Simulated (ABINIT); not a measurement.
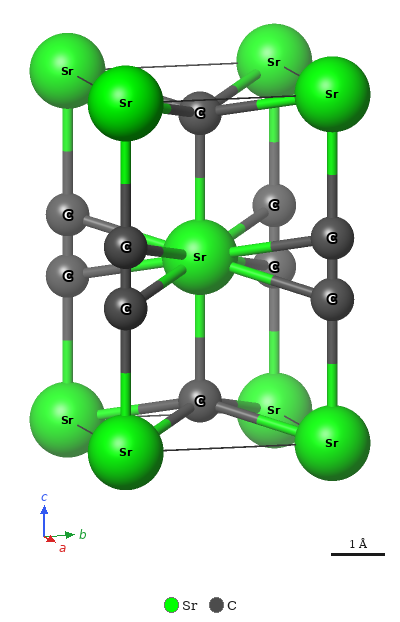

Figure 1. The input geometry (ball-and-stick view of the cell 2 times as large as that of the calculation, set on its symmetry axes, seen slightly off an axis). An atom can appear more than once, as a periodic image. Near neighbours in the periodic cell (some may lie outside the picture): Sr has 10 C at 2.79 to 2.97 Å; C has 1 C at 1.19 Å and 5 Sr at 2.79 to 2.97 Å.

**Run report: SrC$_{2}$, positron calculation (part 1 of 2)**

The run: positron calculation of SrC$_{2}$ (3 atoms in the cell). Method and program: Kohn-Sham DFT of a periodic cell, LDA, JTH PAW LDA v2.0, no spin polarisation (ABINIT 10.8.3).

The structure derives from an entry of the Crystallography Open Database.

The program's output
```
.Version 10.8.3 of ABINIT
 DATASET    1 : space group I4/m m m (#139); Bravais tI (body-center tetrag.)
================================================================================
 Values of the parameters that define the memory need for DATASET  1.
     intxc =       0    ionmov =       0      iscf =      17    lmnmax =      18
     lnmax =       6     mgfft =      30  mpssoang =       3    mqgrid =    3001
     natom =       3  nloc_mem =       2    nspden =       1   nspinor =       1
    nsppol =       1      nsym =      16    n1xccc =       1    ntypat =       2
    occopt =       3   xclevel =       1
       mpw =         984          nfft =       27000          nkpt =          30
 PAW method is used; the additional fine FFT grid is defined by:
   mgfftf=        45    nfftf =     91125
================================================================================
================================================================================

 DATASET    2 : space group I4/m m m (#139); Bravais tI (body-center tetrag.)
================================================================================
 Values of the parameters that define the memory need for DATASET  2.
     intxc =       0    ionmov =       0      iscf =      17    lmnmax =      18
     lnmax =       6     mgfft =      30  mpssoang =       3    mqgrid =    3001
     natom =       3  nloc_mem =       2    nspden =       1   nspinor =       1
    nsppol =       1      nsym =      16    n1xccc =       1    ntypat =       2
    occopt =       2   xclevel =       1
       mpw =         476          nfft =       27000          nkpt =           1
 PAW method is used; the additional fine FFT grid is defined by:
   mgfftf=        45    nfftf =     91125
================================================================================
================================================================================

--------------------------------------------------------------------------------
------------- Echo of variables that govern the present computation ------------
--------------------------------------------------------------------------------
 -outvars: echo values of preprocessed input variables --------
            acell      8.4317413890E+00  8.4317413890E+00  8.4317413890E+00 Bohr
              amu      8.76200000E+01  1.20110000E+01
             ecut      1.40000000E+01 Hartree
           getden1          0
           getden2          1
              ixc           7
      ixcpositron1          1
      ixcpositron2         11
           jdtset        1    2
           kptopt1          1
           kptopt2          0
         kptrlatt        6    0    0      0    6    0      0    0    6
          kptrlen1     4.66494012E+01
          kptrlen2     3.00000000E+01
            natom           3
            nband1         13
            nband2          1
           ndtset           2
            ngfft          30      30      30
          ngfftdg          45      45      45
             nkpt1         30
             nkpt2          1
            nline1          4
            nline2         10
           nnsclo1          0
           nnsclo2          2
            nstep          80
             nsym          16
           ntypat           2
           occopt1          3
           occopt2          2
        optforces1          2
        optforces2          0
        optstress1          1
        optstress2          0
        pawecutdg      2.80000000E+01 Hartree
          pawovlp     -1.0000000000E+00
         positron1          0
         positron2          1
           prtden1          1
           prtden2          0
        prtebands           0
           prteig           0
            prtwf           0
            rprim     -4.6104949360E-01  4.6104949360E-01  7.5819966300E-01
                       4.6104949360E-01 -4.6104949360E-01  7.5819966300E-01
                       4.6104949360E-01  4.6104949360E-01 -7.5819966300E-01
           shiftk1     0.00000000E+00  0.00000000E+00  0.00000000E+00
           shiftk2     5.00000000E-01  5.00000000E-01  5.00000000E-01
          spgroup         139
           toldfe1     0.00000000E+00 Hartree
           toldfe2     1.00000000E-07 Hartree
           tolvrs1     1.00000000E-10
           tolvrs2     0.00000000E+00
           tsmear1     1.83747000E-03 Hartree
           tsmear2     1.00000000E-02 Hartree
            typat      1  2  2
           useylm           1
           xangst      0.0000000000E+00  0.0000000000E+00  0.0000000000E+00
                      -1.9414906822E-17 -9.8603444011E-18  3.9784079973E+00
                      -5.4790142861E-18 -1.5033576707E-17  2.7875919981E+00
            xcart      0.0000000000E+00  0.0000000000E+00  0.0000000000E+00
                      -3.6688856653E-17 -1.8633350425E-17  7.5181015321E+00
                      -1.0353836441E-17 -2.8409342669E-17  5.2677854272E+00
             xred      0.0000000000E+00  0.0000000000E+00  0.0000000000E+00
                       5.8800000000E-01  5.8800000000E-01 -7.1154877478E-18
                       4.1200000000E-01  4.1200000000E-01 -4.9856818913E-18
            znucl       38.00000    6.00000

================================================================================

 chkinp: Checking input parameters for consistency, jdtset=   1.

 chkinp: Checking input parameters for consistency, jdtset=   2.

================================================================================
== DATASET  1 ==================================================================

--- !DatasetInfo
iteration_state: {dtset: 1, }
dimensions: {natom: 3, nkpt: 30, mband: 13, nsppol: 1, nspinor: 1, nspden: 1, mpw: 984, }
cutoff_energies: {ecut:  14.0, pawecutdg:  28.0, }
electrons: {nelect:   1.80000000E+01, charge:   0.00000000E+00, occopt:   3.00000000E+00, tsmear:   1.83747000E-03, }
meta: {optdriver: 0, ionmov: 0, optcell: 0, iscf: 17, paral_kgb: 0, }
...

 Exchange-correlation functional for the present dataset will be:
  LDA: Perdew-Wang 92 LSD fit to Ceperley-Alder data - ixc=7
  J.P.Perdew and Y.Wang, PRB 45, 13244 (1992)

 Real(R)+Recip(G) space primitive vectors, cartesian coordinates (Bohr,Bohr^-1):
 R(1)= -3.8874501  3.8874501  6.3929435  G(1)=  0.0000000  0.1286190  0.0782112
 R(2)=  3.8874501 -3.8874501  6.3929435  G(2)=  0.1286190  0.0000000  0.0782112
 R(3)=  3.8874501  3.8874501 -6.3929435  G(3)=  0.1286190  0.1286190  0.0000000
 Unit cell volume ucvol=  3.8644751E+02 bohr^3
 Angles (23,13,12)=  1.25090300E+02  1.25090300E+02  8.13885196E+01 degrees

 Coarse grid specifications (used for wave-functions):

 getcut: wavevector=  0.0000  0.0000  0.0000  ngfft=  30  30  30
         ecut(hartree)=     14.000   => boxcut(ratio)=   2.11512

 Fine grid specifications (used for densities):

 getcut: wavevector=  0.0000  0.0000  0.0000  ngfft=  45  45  45
         ecut(hartree)=     28.000   => boxcut(ratio)=   2.19190

--- Pseudopotential description ------------------------------------------------
- pspini: atom type   1  psp file is ./Sr.LDA_PW-JTH.xml
 Pseudopotential format is: paw10
 basis_size (lnmax)=  6 (lmn_size= 18), orbitals=   0   0   1   1   2   2
 Spheres core radius: rc_sph= 2.20669967
 Shapefunction is SIN type: shapef(r)=[sin(pi*r/rshp)/(pi*r/rshp)]**2
 Radius for shape functions =  1.70850426
 Compensation charge density is not taken into account in XC energy/potential

- pspini: atom type   2  psp file is ./C.LDA_PW-JTH.xml
 Pseudopotential format is: paw10
 basis_size (lnmax)=  4 (lmn_size=  8), orbitals=   0   0   1   1
 Spheres core radius: rc_sph= 1.50736703
 Shapefunction is SIN type: shapef(r)=[sin(pi*r/rshp)/(pi*r/rshp)]**2
 Radius for shape functions =  1.30052589
 Compensation charge density is not taken into account in XC energy/potential

   5.81110600E+02                                ecore*ucvol(ha*bohr**3)
--------------------------------------------------------------------------------

================================================================================

--- !BeginCycle
iteration_state: {dtset: 1, }
solver: {iscf: 17, nstep: 80, nline: 4, wfoptalg: 10, }
tolerances: {tolvrs: 1.00E-10, }
...

     iter   Etot(hartree)      deltaE(h)  residm     nres2
 ETOT  1  -42.789353382399    -4.279E+01 1.328E-01 3.030E+01
 ETOT  2  -42.673136356051     1.162E-01 1.168E-02 1.996E+00
 ETOT  3  -42.669911477476     3.225E-03 5.623E-03 3.476E-01
 ETOT  4  -42.669264586091     6.469E-04 2.289E-03 9.195E-03
 ETOT  5  -42.669268884776    -4.299E-06 1.782E-03 2.554E-04
 ETOT  6  -42.669269127516    -2.427E-07 1.228E-03 2.370E-05
 ETOT  7  -42.669269106696     2.082E-08 5.324E-04 1.870E-06
 ETOT  8  -42.669269107758    -1.062E-09 2.387E-04 2.894E-07
 ETOT  9  -42.669269107997    -2.382E-10 1.261E-04 1.470E-08
 ETOT 10  -42.669269107987     9.599E-12 1.443E-04 1.053E-09
 ETOT 11  -42.669269107986     4.903E-13 1.520E-04 4.296E-11

 At SCF step   11       nres2   =  4.30E-11 < tolvrs=  1.00E-10 =>converged.

 Cartesian components of stress tensor (hartree/bohr^3)
  sigma(1 1)=  1.75905315E-04  sigma(3 2)=  0.00000000E+00
  sigma(2 2)=  1.75905315E-04  sigma(3 1)=  0.00000000E+00
  sigma(3 3)= -5.01453426E-04  sigma(2 1)=  0.00000000E+00

--- !ResultsGS
iteration_state: {dtset: 1, }
comment   : Summary of ground state results
lattice_vectors:
- [ -3.8874501,   3.8874501,   6.3929435, ]
- [  3.8874501,  -3.8874501,   6.3929435, ]
- [  3.8874501,   3.8874501,  -6.3929435, ]
lattice_lengths: [   8.43174,    8.43174,    8.43174, ]
lattice_angles: [125.090, 125.090,  81.389, ] # degrees, (23, 13, 12)
lattice_volume:   3.8644751E+02
convergence: {deltae:  4.903E-13, res2:  4.296E-11, residm:  1.520E-04, diffor: null, }
etotal    :  -4.26692691E+01
entropy   :   0.00000000E+00
fermie    :   1.10333667E-01
cartesian_stress_tensor: # hartree/bohr^3
- [  1.75905315E-04,   0.00000000E+00,   0.00000000E+00, ]
- [  0.00000000E+00,   1.75905315E-04,   0.00000000E+00, ]
- [  0.00000000E+00,   0.00000000E+00,  -5.01453426E-04, ]
pressure_GPa:   1.4675E+00
xred      :
- [  0.0000E+00,   0.0000E+00,   0.0000E+00, Sr]
- [  5.8800E-01,   5.8800E-01,  -7.1155E-18,  C]
- [  4.1200E-01,   4.1200E-01,  -4.9857E-18,  C]
cartesian_forces: # hartree/bohr
- [  4.75985971E-18,   4.75985971E-18,  -0.00000000E+00, ]
- [ -3.74283841E-18,  -1.76206262E-17,   1.21183117E-01, ]
- [ -1.01702129E-18,   1.28607665E-17,  -1.21183117E-01, ]
force_length_stats: {min:   6.73145815E-18, max:   1.21183117E-01, mean:   8.07887445E-02, }
...

 Integrated electronic density in atomic spheres:
 ------------------------------------------------
 Atom  Sphere_radius  Integrated_density
    1        2.20670          7.25574926
    2        1.50737          2.70270858
    3        1.50737          2.70270858

================================================================================

 ----iterations are completed or convergence reached----

 Mean square residual over all n,k,spin=   76.857E-08; max=  15.204E-05
 reduced coordinates (array xred) for    3 atoms
       0.000000000000      0.000000000000      0.000000000000
       0.588000000000      0.588000000000     -0.000000000000
       0.412000000000      0.412000000000     -0.000000000000
 rms dE/dt=  6.3255E-01; max dE/dt=  7.7472E-01; dE/dt below (all hartree)
    1       0.000000000000      0.000000000000      0.000000000000
    2      -0.774716816369     -0.774716816369      0.774716816369
    3       0.774716816369      0.774716816369     -0.774716816369

 cartesian coordinates (angstrom) at end:
    1      0.00000000000000     0.00000000000000     0.00000000000000
    2     -0.00000000000000    -0.00000000000000     3.97840799732214
    3     -0.00000000000000    -0.00000000000000     2.78759199812368

 cartesian forces (hartree/bohr) at end:
    1      0.00000000000000     0.00000000000000    -0.00000000000000
    2     -0.00000000000000    -0.00000000000000     0.12118311679678
    3     -0.00000000000000     0.00000000000000    -0.12118311679678
 frms,max,avg= 5.7126269E-02 1.2118312E-01   0.000E+00  0.000E+00  0.000E+00 h/b
```

Run time: the ABINIT run behind this (3 atoms in its input) took 12 s on one thread of Arm Neoverse V2. Launch command: `abinit run.abi > log 2>&1`. The host was shared, so the time is rough.
